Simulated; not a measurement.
## H_i (antibonding, by C) in C (Fd-3m): charge-transition levels and formation energies

Aim: at which Fermi levels does H_i (antibonding, by C) in C (Fd-3m) change its charge? The model is a cell of 128 host atoms with 1 H put in.

Main program and level: unnamed code; place-levels on PBEsol runs: charge-transition levels and formation energies with image-charge correction and potential alignment at the atomic sites; PAW set soft_1.

### Step 1. The structure

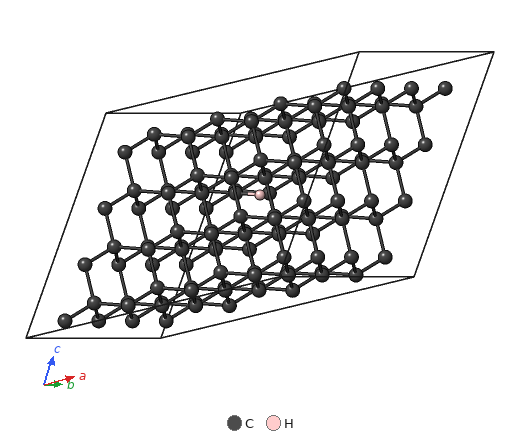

Start, viewed from a free direction; carbon dark grey, hydrogen pink.

The cell holds 129 atoms: 128 C and 1 H. Its edges and angles: a = 9.901 Å, b = 9.901 Å, c = 9.901 Å, α = 60.0°, β = 60.0°, γ = 60.0°. It derives from C (space group Fd-3m). Nearest the centre at fractional (0.634, 0.455, 0.455): H129 at 0.00 Å, C85 at 1.08 Å, C84 at 1.54 Å, C78 at 1.54 Å, C86 at 1.54 Å, C109 at 1.71 Å, C115 at 1.71 Å, C117 at 1.71 Å.

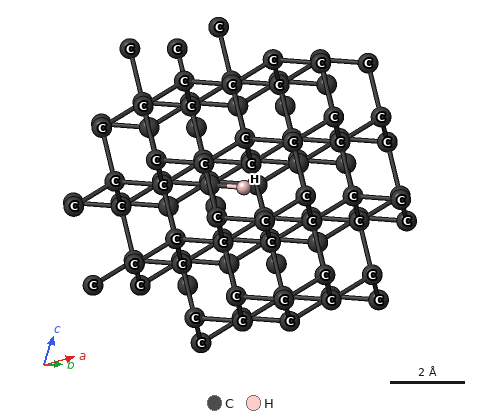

The atoms within 5 Å of the centre.

The host's dielectric constants go in as inputs: 5.87 for the electrons alone, 5.87 with the ions, from a response run on this crystal (DFPT, PBEsol) at that run's own cell.

The relaxed host is scaled by −1.5 % along all axes; the dielectric constants are those of the unstrained host.

The cell's shortest repeat is 9.9 Å.

### Step 2. What was run first

A transition level is the Fermi level at which two charge states cost the same, so each charge needs its own total energy, at its own relaxed structure.

Random displacements of about 0.05 Å break the site symmetry at the start, so that the relaxation can reach a distorted minimum if there is one. Forces are taken at one point at (¼, ¼, ¼). The cell holds 1 electron more than the neutral one, with a uniform background that keeps it neutral on the whole.

The sampling was tested on the host first: at the k-points planned (1x1x1 shifted 0.25 0.25 0.25) its energy lies 0.034 eV an atom from the dense-mesh value, so the final energies take a denser sampling.

One of the inputs; charge, spin and start change from state to state.

qm1.relax/input.yaml reads:

```yaml
crystal:
  lattice:
    - [0.0, 1.75022772, 1.75022772]
    - [1.75022772, 0.0, 1.75022772]
    - [1.75022772, 1.75022772, 0.0]
  atoms:
    - { symbol: C, position: [0.0, 0.0, 0.0] }
    - { symbol: C, position: [0.25, 0.25, 0.25] }
  supercell: [4, 4, 4]
  defects:
    - { interstitial: { symbol: H, position: [0.633796, 0.455401, 0.455401] } }
total_charge: -1
basis:
  ecutwfc: 420
  xc_grid: 2
hamiltonian:
  xc: pbesol
  pseudopotentials: { kind: paw, paw: { folder: soft_1 }, xc_functional: pbe }
kpoints:
  mp_grid: { grid: [1, 1, 1], shift: [0.25, 0.25, 0.25] }
scf:
  occupations: { method: fixed }
  max_iter: 80
output:
  forces: true
  charged_corrections: { epsilon: 5.87, static_epsilon: 5.87 }
relax:
  f_tol: 0.02
  max_steps: 80
  random_displacement: { amplitude: 0.05, seed: 5261 }
checkpoint:
  write: "../qm1.relax.run"
  compress: false
  write_wavefunctions: true
  write_every: 100000
```

Command:

```console
$ dft run input.yaml --threads 4 --pin off --max-ram 7536MiB --backend cpu --events-out ev --progress --plain --runs-dir out
```

Defect states can disperse in a cell of this size, so the energy is taken again at a 2×2×2 shifted mesh, on the relaxed structure.

The run of this state that the levels use, under PBEsol:

qm1.point/input.yaml reads:

```yaml
crystal:
  checkpoint: "../qm1.relax.run"
  host: checkpoint
total_charge: -1
basis:
  ecutwfc: 420
  xc_grid: 2
hamiltonian:
  xc: pbesol
  pseudopotentials: { kind: paw, paw: { folder: soft_1 }, xc_functional: pbe }
kpoints:
  mp_grid: { grid: [2, 2, 2], shift: [0.5, 0.5, 0.5] }
scf:
  occupations: { method: fermi_dirac, width: 0.01 }
  max_iter: 80
output:
  forces: true
  eigenvalues: true
  charged_corrections:
    epsilon: 5.87
    static_epsilon: 5.87
    defect_position: [0.633796, 0.455401, 0.455401]
  eigenstates: { localisation: true }
  populations: true
  band_densities: [{ bands: [v1, v1] }, { bands: [c1, c1] }]
  write_density: true
  write_potential: true
  volumetric_format: npy
checkpoint:
  read: "../qm1.relax.run"
  write: "../qm1.point.run"
  compress: false
  write_wavefunctions: false
  write_every: 100000
```

Relaxations under PBEsol at one point at (¼, ¼, ¼); times on 4 threads of Arm Neoverse V1, shared host:

```tsv
charge	moment (μB)	occupations	outcome	steps	largest displacement against the far atoms (Å)	time
−1	0	fixed	converged	11	0.32	2.6 min
0	1	fixed	converged	6	0.43	3.2 min
+1	0	fixed	converged	14	0.72	3.2 min
```

Single points under PBEsol at a 2×2×2 shifted mesh; times on 4 threads of Arm Neoverse V1, shared host:

```tsv
charge	moment (μB)	occupations	outcome	time
−1	0	fermi-dirac	converged	2.4 min
0	1	fermi-dirac	converged	4.3 min
+1	0	fermi-dirac	converged	2.4 min
```

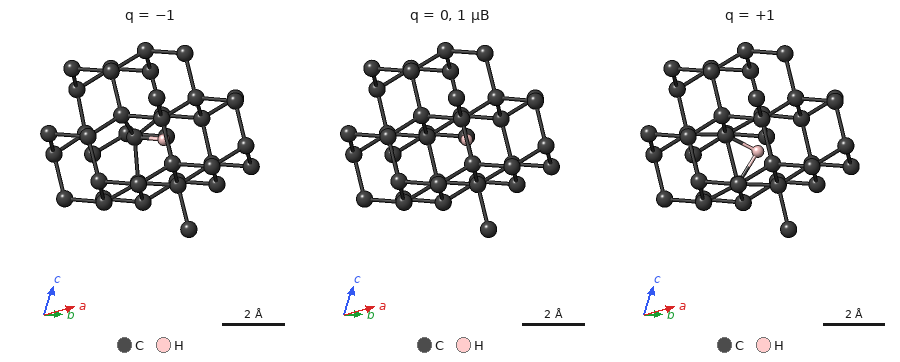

The structures near the centre after relaxation with PBEsol, by charge.

Distances (Å) from H129 to the nearest atoms after relaxation with PBEsol:

```tsv
charge	moment (μB)	1.	2.	3.	4.	5.	6.
−1	0	C 1.13	C 1.59	C 1.59	C 1.61	C 1.72	C 1.72
0	1	C 1.52	C 1.52	C 1.52	C 1.53	C 1.77	C 1.77
+1	0	C 1.18	C 1.27	C 1.45	C 1.66	C 1.79	C 1.84
```

### Step 3. Placing the levels, PBEsol

A charged cell interacts with its images and the background, and its potential has another zero than the host's. place-levels removes the first by a point-charge model, screened by the static dielectric constant since the ions have relaxed around the charge, and the second by comparing potentials at atoms far from the defect.

The host is a run of the defect-free crystal in the same cutoffs, grids and k-points, so that basis and sampling errors cancel in part in the differences. The host is run in a cell of 2 atoms on a matching mesh. Its band edges are searched through the zone by a band path, so the gap is smaller than, or equal to, that on the mesh. Chemical potentials are energies per atom of H (H2 molecule), run with the same functional and cutoff.

levels.point.yaml reads:

```yaml
host:
  run: host.point.run
states: [qm1.point.run, q0_M1.point.run, qp1.point.run]
geometry_from:
  qm1.point.run: qm1.relax.run
  q0_M1.point.run: q0_M1.relax.run
  qp1.point.run: qp1.relax.run
  host.point.run: host.relax.run
chemical_potentials:
  H:
    energy: -15.609228
    dataset: "<sha256 of the dataset>"
epsilon: 5.87
static_epsilon: 5.87
vertical:
  - { from: qm1.point.run, to: qm1.point_neutral.run }
  - { from: qp1.point.run, to: qp1.point_neutral.run }
```

Command:

```console
$ dft place-levels levels.point.yaml -- --threads 4 --pin off --max-ram 7536MiB
```

Numbers of over 12 decimals in the logs are rounded to 6 here.

What it wrote:

```text
[... repeated set-up lines and file paths are left out, and long positions are rounded to six places ...]
(+1/0) 2.030 eV above the valence edge, 2.076 eV under the conduction edge
(0/-1) 3.513 eV above the valence edge, 0.593 eV under the conduction edge
formation energy of charge +1: +4.269 eV with the Fermi level at the valence edge
formation energy of charge 0: +6.299 eV with the Fermi level at the valence edge
formation energy of charge -1: +9.812 eV with the Fermi level at the valence edge
vertical -1 to 0: no energy, since no alignment is typed
  the change from vertical[0].from (qm1.point.run) to vertical[0].to (qm1.point_neutral.run): by its potential at epsilon 5.87 it stands at 0.519 0.508 0.509, with an rms radius of about 2.3 Å (1.9 1.0 1.0 Å across the planes of the cell's vectors); [...]
vertical +1 to 0: no energy, since no alignment is typed
  the change from vertical[1].from (qp1.point.run) to vertical[1].to (qp1.point_neutral.run): by its potential at epsilon 5.87 it stands at 0.567 0.535 0.413, with an rms radius of about 2.5 Å (1.5 1.0 1.7 Å across the planes of the cell's vectors); [...]
  edges by pbesol, gap 4.106 eV; the host is sampled to repeats of 19.80 Å
  the defect's cells are sampled to repeats of 19.80 Å, like sampling
  charge +1: -31597.2168 eV with its correction of +0.415 eV, at epsilon 5.87, aligned at sites: +0.0130 eV, mean over 38 atomic sites at or beyond 4.95 Å from the defect at [0.6338, 0.4554, 0.4554], with +0.001343 for the charge's moments and without [...]
  charge 0: +0.000 eV for its dipole among its images, +0.000 omitted
  charge -1: -31562.8868 eV with its correction of +0.347 eV, at epsilon 5.87, aligned at sites: +0.0545 eV, mean over 38 atomic sites at or beyond 4.95 Å from the defect at [0.6338, 0.4554, 0.4554], with +0.000000 for the charge's moments and without [...]
  of states[2] (qp1.point.run): it parts from the run at its places by a charge that spreads by about 1.7 Å along one vector (1.4 Å or more is wide), by its potential at epsilon 5.87, taken for that of held ions (one typed too small widens it), where the cell [...]
  of states[0] (qm1.point.run): it parts from the run at its places by a charge that spreads by about 1.9 Å along one vector (1.4 Å or more is wide), by its potential at epsilon 5.87, taken for that of held ions (one typed too small widens it), where the cell [...]
  of vertical[0].from (qm1.point.run): it parts from the run at its places by a charge that spreads by about 1.9 Å along one vector (1.4 Å or more is wide), by its potential at epsilon 5.87, taken for that of held ions (one typed too small widens it), where [...]
  of vertical[1].from (qp1.point.run): it parts from the run at its places by a charge that spreads by about 1.7 Å along one vector (1.4 Å or more is wide), by its potential at epsilon 5.87, taken for that of held ions (one typed too small widens it), where [...]
```

Wall time 0.59 s (4 threads of Arm Neoverse V1, shared host).

Levels between the charges placed, in eV above the valence top:

```tsv
	gap (eV)	(+1/0)	(0/−1)
PBEsol	4.11	2.03	3.51
```

Corrections by state:

```tsv
charge	moment (μB)	image terms and alignment (eV)	band filling (eV)	ε used	over the lowest of its charge, as the program ranks them, band filling apart (eV)
+1	0.0	0.415	-	5.87	0.000
0	1.0	0.000	-	-	0.000
−1	0.0	0.347	-	5.87	0.000
```

The charged structures listed were also run neutral, and place-levels reads from each pair, by the potential or the spins, how wide the charge is by which they differ; that can be the carrier of either run.

```tsv
charge	rms radius (Å)	spread where it is widest against the cell (Å)	wide from (Å)	reading
+1	2.5	1.71	1.40	wide
−1	2.3	1.92	1.40	wide
```

The neutral runs of these pairs need not share the spin of the lowest neutral state, and very wide values only mean spread over the cell.

From the program's caveats on the states, each cut to its opening words:

- charge +1: it parts from the run at its places by a charge that spreads by about 1.7 Å along one vector (1.4 Å or more is wide), by its potential at epsilon 5.87, taken [...]
- charge −1: it parts from the run at its places by a charge that spreads by about 1.9 Å along one vector (1.4 Å or more is wide), by its potential at epsilon 5.87, taken [...]

Chemical potentials of the elements' reference phases, run alike. Formation energies (elemental references), with the Fermi level at the valence top and at the conduction bottom (gap 4.11 eV):

```tsv
charge	at valence top (eV)	at conduction bottom (eV)	correction included (eV)
+1	4.27	8.37	0.41
0	6.30	6.30	0.00
−1	9.81	5.71	0.35
```

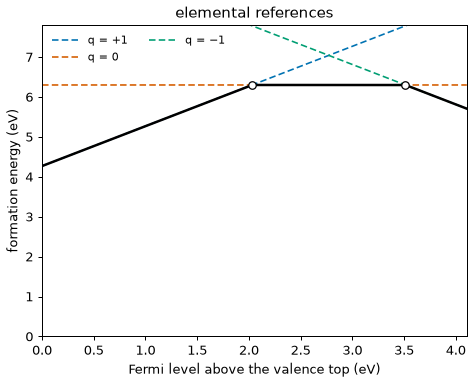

Formation energy against Fermi level; the thick line follows the lowest charge state and circles mark the transition levels.

### Step 4. Effect of the sampling

The relaxations' own energies give the levels at their sampling, for comparison.

levels.relax_mesh.yaml reads:

```yaml
host:
  run: host.relax.run
states: [qm1.relax.run, q0_M1.relax.run, qp1.relax.run]
chemical_potentials:
  H:
    energy: -15.609228
    dataset: "<sha256 of the dataset>"
```

Command:

```console
$ dft place-levels levels.relax_mesh.yaml -- --threads 4 --pin off --max-ram 7536MiB
```

What it wrote:

```text
(+1/0) 1.881 eV above the valence edge, 2.216 eV under the conduction edge
(0/-1) 3.329 eV above the valence edge, 0.768 eV under the conduction edge
formation energy of charge +1: +4.314 eV with the Fermi level at the valence edge
formation energy of charge 0: +6.195 eV with the Fermi level at the valence edge
formation energy of charge -1: +9.524 eV with the Fermi level at the valence edge
  edges by pbesol, gap 4.097 eV; the host is sampled to repeats of 9.90 Å
[... the lines on each state left out ...]
```

Run time: 0.18 s. Hardware: 4 threads.

Levels between neighbouring charges, in eV above the valence top:

```tsv
	gap (eV)	(+1/0)	(0/−1)
one point at (¼, ¼, ¼)	4.10	1.88	3.33
a 2×2×2 shifted mesh	4.11	2.03	3.51
```

Going from one point at (¼, ¼, ¼) to a 2×2×2 shifted mesh moves the levels that carry no band-filling term by up to 0.18 eV and formation energies against the elements by up to 0.29 eV.

### Step 5. Summary of results

* gap of the host: 4.11 eV (PBEsol)
* level (plus 1/0): 2.03 eV above the valence top
* level (0/minus 1): 3.51 eV above the valence top
* lowest of the charges placed, just above the valence top (0.02 eV): +1
* lowest of the charges placed, just below the conduction bottom (0.02 eV): −1
* lowest formation energy at mid-gap of the charges run, elemental references: 6.30 eV

In words: Of the charges placed (−1, 0 and +1), the lowest changes at 2.03 eV (+1/0) and 3.51 eV (0/−1) above the valence top, in a gap of 4.11 eV. Charges above +1 and below −1 were not placed, so these runs say nothing of levels that involve them. States placed: +1 at 0 μB; 0 at 1 μB; −1 at 0 μB. Other spin states or structures, where not listed, weren't placed. H is taken at its element; compounds, which aren't counted here, bound the chemical potentials and would shift these formation energies. Going from one point at (¼, ¼, ¼) to a 2×2×2 shifted mesh moves the levels that carry no band-filling term by up to 0.18 eV and formation energies against the elements by up to 0.29 eV. Limits: PBEsol makes the gap too small and tends to spread out bound carriers; force components of up to 0.28 eV/Å remain in a run at the final settings.

[Logs are printed without paths, hosts, clocks, repeated set-up lines and the standing remarks that a program may print on its own settings, such as how far it seeks lower states.]

[Hosts, paths, dates, database ids (printed as entryN), source tags and the programs' standing remarks are cut or masked in the printed files.]

[Where a table of states has a column of steps, it counts the stored structures, which are thinned; the runs took as many ionic steps or more.]

[A defect's name tells the site on which it was built; relaxed atoms can leave that site.]

[For some hosts the program warned that the k-mesh of the response run may be too coarse for force constants and the static dielectric constant; such warnings are not shown here.]
